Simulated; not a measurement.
**A failed many-body run on KMgF3 (Pm-3m)**

A first try at the G0W0 gap of KMgF3 (Pm-3m), what the program said, and an input that works.

Main program and level: unnamed code; G0W0 on PBE, plane waves, PAW.

**1. Starting point**

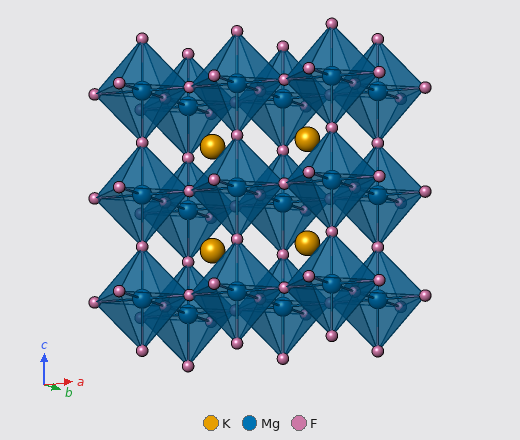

The starting structure, seen from a free direction (potassium orange, magnesium blue, fluorine pink). 2×1×2 cells are drawn. Some periodic images of atoms are drawn too.

The cell and positions come from the Crystallography Open Database and are kept as given unless a step says otherwise. The default PAW set here is soft_2. Its files were made with PBE.

**2. First try**

Input file input.yaml:

```yaml
crystal:
  lattice:
    - [3.9859, 0.0, 0.0]
    - [0.0, 3.9859, 0.0]
    - [0.0, 0.0, 3.9859]
  atoms:
    - { symbol: K, position: [0.5, 0.5, 0.5] }
    - { symbol: Mg, position: [0.0, 0.0, 0.0] }
    - { symbol: F, position: [0.5, 0.0, 0.0] }
    - { symbol: F, position: [0.0, 0.5, 0.0] }
    - { symbol: F, position: [0.0, 0.0, 0.5] }
kpoints:
  mp_grid: { grid: [4, 4, 4] }
hamiltonian:
  xc: pbe
scf:
  occupations: { method: fixed }
gw:
  n_empty_bands: 66
  ecut_chi: 60
  qp_bands: [v2, c2]
  qp_kpoints: band_edges
  screening: { model: contour_deformation }
  ENCUTGW: 1
```

Started as:

```sh
dft run input.yaml --threads 3 --pin off --max-ram 64512MiB --backend cuda --events-out ev --progress --plain --runs-dir out --devices 1 --max-vram 24GiB  # rebuilt from the run's record
```

Numbers of over 12 decimals in the logs are rounded to 6 here.

Output:

```text
Error: YAML parse error: error: line 24 column 3: unknown field `ENCUTGW`, expected one of n_empty_bands, n_guard_bands, ecut_chi, ecutfock_ratio, q_mesh, qp_bands, qp_kpoints, plasmon_pole_fit_frequency, screening, pair_densities, static_remainder, bse
  --> <input>:24:3
   |
22 |   qp_kpoints: band_edges
23 |   screening: { model: contour_deformation }
24 |   ENCUTGW: 1
   |   ^ unknown field `ENCUTGW`, expected one of n_empty_bands, n_guard_bands, ecut_chi, ecutfock_ratio, q_mesh, qp_bands, qp_kpoints, plasmon_pole_fit_frequency, screening, pair_densities, static_remainder, bse
```

Run time: 0.02 s. Hardware: 3 threads of AMD EPYC 7R13 (Zen 3), shared host; peak memory 0.05 GiB.

Q: What is the fault?

The input was rejected at the start.

The program's message: “Error: YAML parse error: error: line 24 column 3: unknown field `ENCUTGW`, expected one of n_empty_bands, n_guard_bands, ecut_chi, ecutfock_ratio, q_mesh, qp_bands, qp_kpoints, plasmon_pole_fit_freque …”

The fault: a keyword of another program. The key belongs to another code's input; here the screening cutoff is gw.ecut_chi and the count of bands gw.n_empty_bands.

**3. A better input**

G0W0 replaces the xc potential by the self-energy, built once from these orbitals. Only a window of levels is corrected, while the sums run over the empty bands that the input names.

input.yaml, as its differences from that of step 2:

```diff
@@ -18,4 +18,4 @@
 gw:
-  n_empty_bands: 66
-  ecut_chi: 60
+  n_empty_bands: 143
+  ecut_chi: 100.0
   qp_bands: [v2, c2]
@@ -23,2 +23 @@
   screening: { model: contour_deformation }
-  ENCUTGW: 1
```

Output:

```text
GPUs: using 1 of 1 available (devices: 1).
[...]
device memory: the entry about to start is reckoned to put 0.6 GiB on a device that reports 70.1 GiB free (of which the cap on the GPU budget leaves the run 24.0 GiB)
GPU FFT provider: cuFFT
GPU libraries: cuBLAS 13.8.2, cuFFT 12.4.0, cuSOLVER 12.3.4
Crystal: 5 atoms, lattice volume = 63.326 Å³
Basis set: ecut = 420 eV, 1237 PW (Γ)
Bands: 25, of which v1, the nominal top of the filled ones, is band 20 counted from 1 (19 counted from 0)
Symmetry: 48 space group operations
[...]
k-points: 10 of 64
[...]
GPU buffer pool allocated for 19683 grid points (all kernels)
GPU transforms: local potential and band sums: pruned to the plane-wave sphere, on 27×27×27
[...]
SCF iter   1: F=—  HF=-5894.699950 eV  |F-HF|=—  |Δ(HF+E_count)|=         —  Δρ=4.88e-4  dr2=3.75e-5  ethr=1.77e-3  ⟨swp⟩=4.0  Hψ=1051  notcnv=0  defer=18
[...]
0    19      2.5312   -31.8170     5.3769   -24.0039  0.8150     0.0443     0.0950  root
     0    20      2.5312   -31.8170     5.3769   -24.0039  0.8150     0.0443     0.0950  root
     0    21     10.1861    -7.2223    -3.2942   -11.9018  0.8915    11.5792    11.5714  root
     0    22     12.9412    -5.0390    -3.4183   -10.4662  0.8913    14.9691    14.9500  root
     1    19      2.4265   -31.6282     5.3904   -23.7719  0.8145    -0.0921    -0.0393  root
     1    20      2.4265   -31.6282     5.3904   -23.7719  0.8145    -0.0921    -0.0393  root
     1    21     11.2002    -8.1599    -3.2258   -12.9185  0.8861    12.7429    12.7330  root
     1    22     13.4336    -5.8799    -3.4052   -11.4581  0.8868    15.6302    15.6067  root
[...]
9    19      2.8518   -32.0690     5.4927   -24.1506  0.8133     0.3754     0.4261  root
     9    20      2.8518   -32.0690     5.4927   -24.1506  0.8133     0.3754     0.4261  root
     9    21     13.3133    -6.2419    -3.5407   -11.9152  0.8876    15.4679    15.4458  root
     9    22     13.3133    -6.2419    -3.5407   -11.9152  0.8876    15.4679    15.4458  root
[key lines of the parts left out:]
SCF converged after 6 iterations
Free energy (F): -5894.699983 eV
Fermi energy:    2.851758 eV
```

It took 5.4 s on 1 × NVIDIA H100 80GB HBM3 (shared by 3 runs) with 3 threads; peak memory 1.1 GiB.

In the SCF lines HF is the Harris–Foulkes energy and dr2 the Hartree energy of the density residual, in eV; the loop may stop once dr2 is under the threshold and the program's other checks hold. Hψ counts applications of the Hamiltonian.

Numbers from this step:

```
bands summed                                 : 163
RPA ε∞ on this mesh (eigenvalues)            : 2.016, 2.016, 2.016
plane waves in the screening matrix          : 147
q-points in the mesh                         : 64
G0W0 gap on the mesh                         : 11.15 eV
k of the valence top                         : -0.5, -0.5, -0.5
k of the conduction bottom                   : 0, 0, 0
starting gap on the mesh                     : 7.334 eV
Z at the valence top                         : 0.8133
Z at the conduction bottom                   : 0.8915
least direct G0W0 gap on the computed points : 11.48 eV
```

The gap on the mesh goes from 7.33 eV to 11.15 eV, a correction of +3.81 eV. Between the two edge states, bare exchange in place of the xc potential would open the gap by 12.60 eV, and correlation takes back 8.79 eV.

**4. What came out**

| Item | Value |
| --- | --- |
| first try | refused after 0.02 s |
| better run | G0W0 gap on the mesh 11.15 eV (4×4×4 mesh, 143 empty bands, screening to 100 eV) |

What this shows: The second run differs in: empty bands, screening cutoff (eV) and ENCUTGW. Bands and cutoff are finite, so the gap is not at the basis limit. The miss can reach some tenths of an eV and take either sign; the mesh is an error of its own. The 4×4×4 mesh is coarse for this cell (its supercell is 16 Å along the shortest edge). The RPA ε∞ on it, from the PBE start, is 2.02; such meshes misread the long-range screening, most where the gap is narrow. This is the ideal cubic cell; many perovskites, halides above all, are cubic only on average, and local tilts or off-centring can widen the gap.

[Paths, hosts, dates, memory and timing lines, banners, echoed tables and standing remarks are left out of the program output.]

[Logs are printed without paths, hosts, clocks, repeated set-up lines and the standing remarks that a program may print on its own settings, such as how far it seeks lower states.]

[Runs of the session that timed out or met a known fault of the program may be left out.]

[Cells called generated may have been cut or substituted from an entry of the Crystallography Open Database or the Materials Project.]

[Hosts, paths, dates, database ids (printed as entryN), source tags and the programs' standing remarks are cut or masked in the printed files.]
